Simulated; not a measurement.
# Mn3Si (Fm-3m): seeking the equilibrium cell

Where does the pressure of Mn3Si (Fm-3m) vanish?

Computed with an electronic-structure code (DFT PBE, scalar-relativistic, plane waves, PAW, unless a step's input says otherwise).

**1. The starting structure**

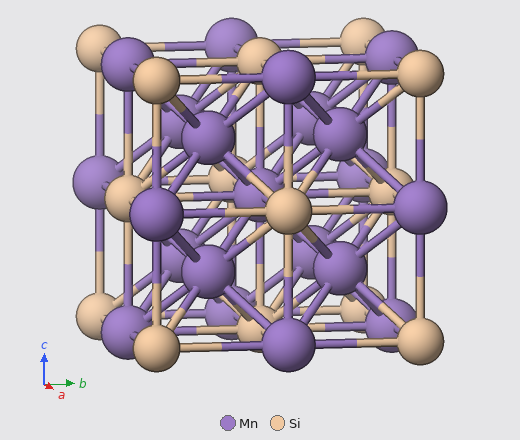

The starting structure, seen slightly off an axis (manganese light purple, silicon light orange). Atoms on the faces are drawn again on the opposite ones. The cell drawn here is the conventional one.

Coordinates:

```
CELL_PARAMETERS angstrom
0.00000 2.86100 2.86100
2.86100 0.00000 2.86100
2.86100 2.86100 0.00000
ATOMIC_POSITIONS crystal
Mn 0.50000 0.50000 0.50000
Mn 0.25000 0.25000 0.25000
Mn 0.75000 0.75000 0.75000
Si 0.00000 0.00000 0.00000
```

The moments start at Mn 3.50 μB.

**2. First run, at the start cell**

input.yaml

```yaml
crystal:
  lattice:
    - [0.0, 2.861, 2.861]
    - [2.861, 0.0, 2.861]
    - [2.861, 2.861, 0.0]
  atoms:
    - { symbol: Mn, position: [0.5, 0.5, 0.5], spin: 3.5 }
    - { symbol: Mn, position: [0.25, 0.25, 0.25], spin: 3.5 }
    - { symbol: Mn, position: [0.75, 0.75, 0.75], spin: 3.5 }
    - { symbol: Si, position: [0.0, 0.0, 0.0] }
basis:
  ecutwfc: 420
  ecutrho_ratio: 4
kpoints:
  mp_grid: { grid: [12, 12, 12] }
hamiltonian:
  xc: pbe
scf:
  occupations: { method: gaussian, width: 0.05 }
output:
  forces: true
  stress: true
  eigenvalues: true
  populations: true
magnetization:
  spin_polarized: true
```

Started as:

```bash
dft run input.yaml --threads 4 --pin off --max-ram 10240MiB --backend cpu --events-out ev --progress --plain --runs-dir out
```

The program printed (excerpt; [...] marks lines left out):

```text
Warning: RAYON_NUM_THREADS=4 ignored (pool sized by the plan → 4); use --threads N
[...]
Pseudopotentials: kind: paw
Pseudopotential: Mn, paw, valence charge 15, recommended cutoff 420 eV (normal), Mn.paw
Pseudopotential: Si, paw, valence charge 4, recommended cutoff 420 eV (normal), Si.paw
Functional definition: PBE
[...]
Crystal: 4 atoms, lattice volume = 46.836 Å³
Basis set: ecut = 420 eV, 941 PW (Γ), exchange–correlation on 60×60×60 points (8 copies of the dense FFT grid, shifted against one another)
Bands: 36, of which v1, the nominal top of the filled ones, is band 25 counted from 1 (24 counted from 0)
Symmetry: 48 space group operations
Space group: Fm-3m (ITA 225), of the structure as read, at distance tolerance 3.6e-5 Å
Magnetic group: BNS 225.116 (UNI 1618), of the structure as read, at distance tolerance 3.6e-5 Å
k-points: 72 of 1728
[...]
Starting moments: Σ|m| = 10.5 μB on 3 of 4 sites
[...]
SCF iter   1: F=—  HF=-12336.633412 eV  |F-HF|=—  |Δ(HF+E_count)|=         —  Δρ=2.83e-1 (↑2.83e-1 ↓1.71e-1)  dr2=5.79e0  dr2_m=2.17e1  M=2.761 μB ∫|m|=2.959 μB  β_m=0.30  ethr=3.10e-3  ⟨swp⟩=5.4  Hψ=18414  notcnv=0  defer=3
[...]
spin=Collinear: Kerker preconditioning applied to the charge; magnetization (m = ρ↑ − ρ↓) channel mixes plain (no charge-response kernel on spin).
[...]
SCF iter  22: F=-12333.564105 eV  HF=-12333.564105 eV  |F-HF|=3.42e-9  |Δ(HF+E_count)|=   1.34e-9  Δρ=1.44e-6 (↑1.44e-6 ↓1.20e-6)  dr2=3.68e-9  dr2_m=8.69e-12  M=1.002 μB ∫|m|=4.590 μB  ethr=1.71e-11  ⟨swp⟩=7.1  Hψ=18541  notcnv=0
[...]
at 3 of the mixer's solves, the last at iteration 8, it left a direction of its history that read negative out of its fit and stepped the other way along it
WARN: the starting moments were not kept: 2 of 3 ended reversed and 1 kept their direction, counting a site from 0.1 μB. The largest reversed, site 2 (counted from 0, in the order of the report's site_moments_mub), started with +3.5 μB and closes at -8.4e-1 μB in its sphere. The net [...]
SCF converged after 22 iterations
Magnetization: 1.0019 μB (25.0010 up, 23.9990 down)
Absolute magnetization: 4.5898 μB (∫|ρ↑−ρ↓|, with the PAW one-centre terms)
Spin contamination: 1.4481 ħ² per cell (⟨S²⟩ above its minimum at these occupations)
Per-site moments (μB) at R_I (Å): [(2.5980707195560075, 1.0220507055937524), (-0.8411389339916809, 1.0220507055937527), (-0.8411389339916812, 1.0220507055937524), (0.04192298165290795, 1.0220507055937524)]
Free energy (F): -12333.564105 eV
[...]
E sigma→0 (E₀):  -12333.562621 eV
Entropy (-TS):   -0.002968 eV (-0.742 meV/atom)
Fermi energy:    17.258739 eV
[...]
--- Forces (eV/Å), atoms counted from 1 ---
  atom   1  Mn     0.00000000    -0.00000000    -0.00000000
  atom   2  Mn     0.00000000     0.00000000     0.00000000
  atom   3  Mn    -0.00000000     0.00000000     0.00000000
  atom   4  Si    -0.00000000     0.00000000    -0.00000000
[...]
--- Stress (GPa, compression-positive) ---
       -8.088565      -0.000000       0.000000
       -0.000000      -8.088565       0.000000
        0.000000       0.000000      -8.088565
  P = ⅓ Tr σ = -8.0886 GPa (-80.886 kbar)
--- Band table (eV; the first three rows and the last of 144) ---
[...]
--- Löwdin populations: 4 sites ---
  site symbol       q [e]    m [muB]
     0     Mn     14.4902     2.7866
     1     Mn     14.7170    -0.9220
     2     Mn     14.7170    -0.9220
     3     Si      4.5064     0.0728
  spilling = 0.011619 (of n_electrons = 49.000000)
```

Wall time 51 s (4 threads of AMD EPYC (Zen 3), shared host); peak memory 0.56 GiB.

In short: volume 11.709 Å³/atom, pressure -8.09 GPa, metallic, moments in the atoms' spheres Mn 2.60, -0.84 μB.

**3. Next volume, run 2**

input.yaml

```yaml
crystal:
  lattice:
    - [0.0, 2.8086216254, 2.8086216254]
    - [2.8086216254, 0.0, 2.8086216254]
    - [2.8086216254, 2.8086216254, 0.0]
  atoms:
    - { symbol: Mn, position: [0.5, 0.5, 0.5], spin: 2.86 }
    - { symbol: Mn, position: [0.25, 0.25, 0.25], spin: -0.93 }
    - { symbol: Mn, position: [0.75, 0.75, 0.75], spin: -0.93 }
    - { symbol: Si, position: [0.0, 0.0, 0.0] }
basis:
  ecutwfc: 420
  ecutrho_ratio: 4
kpoints:
  mp_grid: { grid: [12, 12, 12] }
hamiltonian:
  xc: pbe
scf:
  occupations: { method: gaussian, width: 0.05 }
output:
  forces: true
  stress: true
  eigenvalues: true
  populations: true
magnetization:
  spin_polarized: true
```

Started as:

```bash
dft run input.yaml --threads 4 --pin off --max-ram 10240MiB --backend cpu --events-out ev --progress --plain --runs-dir out
```

The program printed:

```text
Warning: RAYON_NUM_THREADS=4 ignored (pool sized by the plan → 4); use --threads N
Engine: dft, x86_64-unknown-linux-gnu
[... 4 set-up lines as earlier in the session ...]
  parameter kappa = 0.804
  parameter beta = 0.06672455060314922
  exchange = pbe_x(kappa = kappa, mu = beta*pi^2/3)
  correlation = pbe_c(beta = beta)
Crystal: 4 atoms, lattice volume = 44.311 Å³
Basis set: ecut = 420 eV, 893 PW (Γ), exchange–correlation on 54×54×54 points (8 copies of the dense FFT grid, shifted against one another)
Bands: 33, of which v1, the nominal top of the filled ones, is band 25 counted from 1 (24 counted from 0)
[... 1 set-up line as earlier in the session ...]
Space group: Fm-3m (ITA 225), of the structure as read, at distance tolerance 3.5e-5 Å
Magnetic group: BNS 225.116 (UNI 1618), of the structure as read, at distance tolerance 3.5e-5 Å
k-points: 72 of 1728
Non-local potential: Mn, projectors of the file, l = 0: 3, l = 1: 2, l = 2: 3, l = 3: 1
Non-local potential: Si, projectors of the file, l = 0: 2, l = 1: 2, l = 2: 2
PAW form: soft (Blöchl's): semilocal exchange-correlation on the pseudo side does not see the compensation charge
PAW one-centre angular grid: Mn, 590 points (default); XC on 64 Gauss nodes
PAW one-centre angular grid: Si, 110 points (default); XC on 64 Gauss nodes
Initial density: superposition of atomic densities (chi_scale 0.1, normalization cell)
Starting moments: Σ|m| = 4.72 μB on 3 of 4 sites
Initial wavefunctions: pseudopotential atomic-orbital guess
Functional: x = pbe(κ = 0.804, μ = 0.2195149727645171), c = pbe(β = 0.06672455060314922)
SCF iter   1: F=—  HF=-12333.178482 eV  |F-HF|=—  |Δ(HF+E_count)|=         —  Δρ=9.41e-2 (↑7.46e-2 ↓9.41e-2)  dr2=4.97e0  dr2_m=1.32e0  M=1.216 μB ∫|m|=2.817 μB  β_m=0.30  ethr=3.10e-3  ⟨swp⟩=5.0  Hψ=16669  notcnv=0  defer=5
Mixer restart at iter 1: flushing history
preconditioner: auto → Kerker (q_TF=auto, 2.774 Å⁻¹)  [metal: Δε(μ)=0.002 eV  Ē_g=6.293 eV  σ=0.050 eV  W_gap=0.02  n_scr=14 (ndim 8)  ℏωp=27.9 eV  f_vac=0.000  D(μ)=3.30/eV (n_scr^D=26)]
spin=Collinear: Kerker preconditioning applied to the charge; magnetization (m = ρ↑ − ρ↓) channel mixes plain (no charge-response kernel on spin).
SCF iter   2: F=—  HF=-12330.810933 eV  |F-HF|=—  |Δ(HF+E_count)|=    2.37e0  Δρ=3.24e-2 (↑2.36e-2 ↓3.24e-2)  dr2=5.36e-1  dr2_m=1.33e-1  M=1.099 μB ∫|m|=3.559 μB  β_m=0.35  ethr=3.10e-3  ⟨swp⟩=3.2  Hψ=9103  notcnv=0  defer=333
SCF iter   3: F=—  HF=-12332.007970 eV  |F-HF|=—  |Δ(HF+E_count)|=    1.20e0  Δρ=1.86e-2 (↑1.31e-2 ↓1.86e-2)  dr2=1.96e-1  dr2_m=4.63e-2  M=1.022 μB ∫|m|=3.943 μB  β_m=0.68  ethr=1.09e-3  ⟨swp⟩=2.1  Hψ=6323  notcnv=0  defer=333
SCF iter   4: F=—  HF=-12333.470042 eV  |F-HF|=—  |Δ(HF+E_count)|=    1.46e0  Δρ=1.33e-2 (↑1.11e-2 ↓1.33e-2)  dr2=1.90e-1  dr2_m=1.85e-2  M=1.013 μB ∫|m|=4.095 μB  β_m=0.84  ethr=4.00e-4  ⟨swp⟩=3.0  Hψ=8360  notcnv=0  defer=339
SCF iter   5: F=—  HF=-12333.614765 eV  |F-HF|=—  |Δ(HF+E_count)|=   1.45e-1  Δρ=7.56e-3 (↑7.56e-3 ↓3.24e-3)  dr2=2.91e-2  dr2_m=3.90e-3  M=1.020 μB ∫|m|=4.103 μB  β_m=0.67  ethr=3.88e-4  ⟨swp⟩=3.1  Hψ=9092  notcnv=0  defer=337
SCF iter   6: F=—  HF=-12333.606662 eV  |F-HF|=—  |Δ(HF+E_count)|=   8.10e-3  Δρ=2.44e-3 (↑2.44e-3 ↓1.85e-3)  dr2=4.62e-3  dr2_m=6.05e-5  M=1.017 μB ∫|m|=4.086 μB  β_m=0.75  ethr=5.94e-5  ⟨swp⟩=2.5  Hψ=7619  notcnv=0  defer=337
SCF iter   7: F=—  HF=-12333.607329 eV  |F-HF|=—  |Δ(HF+E_count)|=   6.66e-4  Δρ=1.48e-3 (↑1.48e-3 ↓7.75e-4)  dr2=1.28e-3  dr2_m=1.33e-4  M=1.016 μB ∫|m|=4.113 μB  β_m=0.88  ethr=9.43e-6  ⟨swp⟩=2.0  Hψ=7240  notcnv=0  defer=337
SCF iter   8: F=—  HF=-12333.607966 eV  |F-HF|=—  |Δ(HF+E_count)|=   6.37e-4  Δρ=2.33e-4 (↑2.33e-4 ↓1.53e-4)  dr2=2.27e-5  dr2_m=9.59e-6  M=1.015 μB ∫|m|=4.118 μB  β_m=0.91  ethr=2.61e-6  ⟨swp⟩=2.1  Hψ=6944  notcnv=0  defer=337
SCF iter   9: F=—  HF=-12333.607972 eV  |F-HF|=—  |Δ(HF+E_count)|=   6.09e-6  Δρ=9.76e-5 (↑9.76e-5 ↓9.61e-5)  dr2=1.20e-6  dr2_m=3.21e-6  M=1.014 μB ∫|m|=4.120 μB  β_m=0.95  ethr=4.62e-8  ⟨swp⟩=2.4  Hψ=7786  notcnv=0  defer=337
SCF iter  10: F=—  HF=-12333.607971 eV  |F-HF|=—  |Δ(HF+E_count)|=   7.18e-7  Δρ=2.30e-5 (↑2.30e-5 ↓2.06e-5)  dr2=5.44e-7  dr2_m=7.55e-8  M=1.014 μB ∫|m|=4.121 μB  β_m=0.98  ethr=2.46e-9  ⟨swp⟩=2.0  Hψ=8146  notcnv=0  defer=337
SCF iter  11: F=—  HF=-12333.607971 eV  |F-HF|=—  |Δ(HF+E_count)|=   9.05e-8  Δρ=1.99e-5 (↑1.99e-5 ↓5.51e-6)  dr2=2.04e-7  dr2_m=3.17e-8  M=1.014 μB ∫|m|=4.121 μB  β_m=0.99  ethr=1.11e-9  ⟨swp⟩=2.1  Hψ=6439  notcnv=0  defer=337
SCF iter  12: F=—  HF=-12333.607971 eV  |F-HF|=—  |Δ(HF+E_count)|=   5.18e-9  Δρ=1.09e-5 (↑1.09e-5 ↓3.18e-6)  dr2=8.28e-8  dr2_m=6.40e-9  M=1.014 μB ∫|m|=4.121 μB  β_m=0.95  ethr=4.17e-10  ⟨swp⟩=1.7  Hψ=5159  notcnv=0  defer=337
SCF iter  13: F=-12333.607971 eV  HF=-12333.607971 eV  |F-HF|=2.11e-8  |Δ(HF+E_count)|=   8.41e-9  Δρ=3.72e-6 (↑3.72e-6 ↓3.40e-6)  dr2=2.34e-8  dr2_m=6.38e-11  M=1.014 μB ∫|m|=4.121 μB  ethr=1.69e-10  ⟨swp⟩=7.3  Hψ=18283  notcnv=0
SCF 1 converged in 13 iterations: F = -12333.607971 eV  dr2 = 2.34e-8
SCF converged after 13 iterations
Magnetization: 1.0144 μB (25.0072 up, 23.9928 down)
Absolute magnetization: 4.1210 μB (∫|ρ↑−ρ↓|, with the PAW one-centre terms)
Spin contamination: 1.2665 ħ² per cell (⟨S²⟩ above its minimum at these occupations)
Per-site moments (μB) at R_I (Å): [(2.3890590226243744, 1.0033392918510804), (-0.7246023886401147, 1.0033392918510806), (-0.7246023886401143, 1.0033392918510804), (0.034032146241182906, 1.0033392918510806)]
Free energy (F): -12333.607971 eV
Harris-Foulkes:  -12333.607971 eV  (|F-HF|=2.11e-8)
Internal energy: -12333.604294 eV  (E = F + TS)
E sigma→0 (E₀):  -12333.606133 eV
Entropy (-TS):   -0.003677 eV (-0.919 meV/atom)
Fermi energy:    18.333169 eV
--- Per-component energies (eV) ---
  E_band       = -510.353670
  E_kinetic    = 972.638729
  E_local      = -5574.820617  (includes V_loc(G=0)·N_el)
  E_nonlocal   = 742.181645
  E_hartree    = 2368.080319
  E_xc         = -404.112068
  E_vxc        = -494.032327  (∫ρ·V_xc dr)
  E_paw        = -4408.934259  (= ΣΔE_a)
  E_vpaw       = -892.479716  (= ΣTr[D̂ρ^β])
  E_aug_tail   = -0.000021  (compensation charges beyond the density's cutoff)
  E_ewald      = -6028.638023
  E_smearing   = -0.003677  (= −TS)
  E_closure    = -0.000000  (closes the sum)
  Σ components = -12333.607971   (vs F -12333.607971, Δ=0.00e0)
--- Forces (eV/Å), atoms counted from 1 ---
  atom   1  Mn     0.00000000    -0.00000000    -0.00000000
  atom   2  Mn     0.00000000     0.00000000    -0.00000000
  atom   3  Mn     0.00000000     0.00000000    -0.00000000
  atom   4  Si    -0.00000000     0.00000000    -0.00000000
  max |Σ_I F_I| component: 1.62e-17 eV/Å
--- Stress (GPa, compression-positive) ---
        3.038784      -0.000000      -0.000000
        0.000000       3.038784       0.000000
        0.000000      -0.000000       3.038784
  P = ⅓ Tr σ = 3.0388 GPa (30.388 kbar)
--- Band table (eV; the first three rows and the last of 144) ---
  k-point 0 ↑: bands = ["-62.0619", "-60.2008", "-60.1707", "-30.8346", "-30.8346", "-30.8346", "-29.0368", "-29.0368", "-29.0368", "-28.9179", "-28.9179", "-28.9179", "7.0085", "14.2246", "14.2246", "14.5202", "14.5202", "14.5202", "15.7402", "15.7402", "15.7402", "18.3037", "18.3037", "19.1386", "19.1386", "19.1386", "19.7084", "19.7084", "22.3547", "23.3882", "23.3882", "23.3882", "24.6273"]
[... 3 lines left out ...]
--- Löwdin populations: 4 sites ---
  site symbol       q [e]    m [muB]
     0     Mn     14.5068     2.5672
     1     Mn     14.7356    -0.7990
     2     Mn     14.7356    -0.7990
     3     Si      4.4608     0.0596
  spilling = 0.011453 (of n_electrons = 49.000000)
```

Run time: 35 s. Hardware: 4 threads of AMD EPYC (Zen 3), shared host; peak memory 0.56 GiB.

Read off: volume 11.078 Å³/atom, pressure 3.04 GPa, no gap, moments in the atoms' spheres Mn 2.39, -0.72 μB.

(Part 1 of 2 ends here.)
